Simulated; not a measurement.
# RbScS₂ splits light in two

RbScS₂ (space group R3̄m, No. 166), with a = 3.830 Å and c = 22.656 Å. The response was computed with PBE, from independent transitions between the bands, on a mesh of 6 × 6 × 6 k-points.

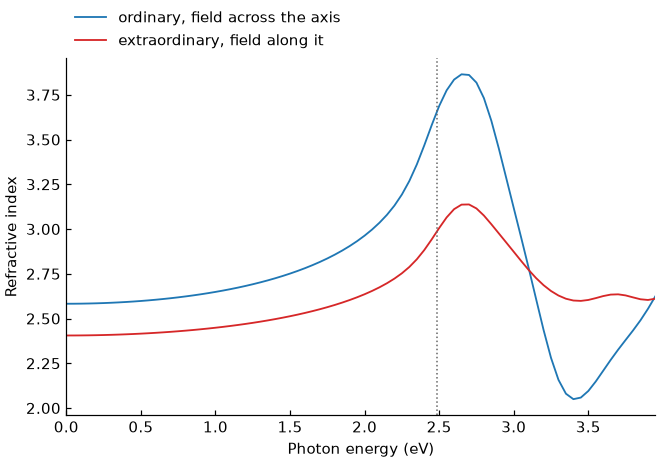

```
photon energy (eV)  ordinary  extraordinary  difference
                 0     2.583          2.405      −0.178
                 1     2.649          2.449      −0.200
                 2     2.963          2.636      −0.327
```

In this calculation the crystal is optically negative below the gap: light polarised along the optic axis sees the lower index, and the difference far below the gap is −0.178. At 2.4 eV, just below the smallest vertical gap on the mesh of 2.48 eV, it is −0.585. The dotted line marks that gap. Local fields are left out. They act differently on the two directions and can change the difference.

Weak waves in the curves can still stem from the k-mesh. Excitons, which would raise the index near the gap, are left out. The smallest gap of all, 1.77 eV on the mesh, is indirect; the weak absorption that sets in there needs phonons and is missing here. Since PBE tends to underestimate gaps, a measured index is probably lower.

Run time: 20 s on 4 threads of Arm Neoverse V2, shared host (SCF and optical response, PBE, RbScS2, 4 atoms, k-mesh 7×7×7, cutoff 420 eV, dense mesh 6×6×6).
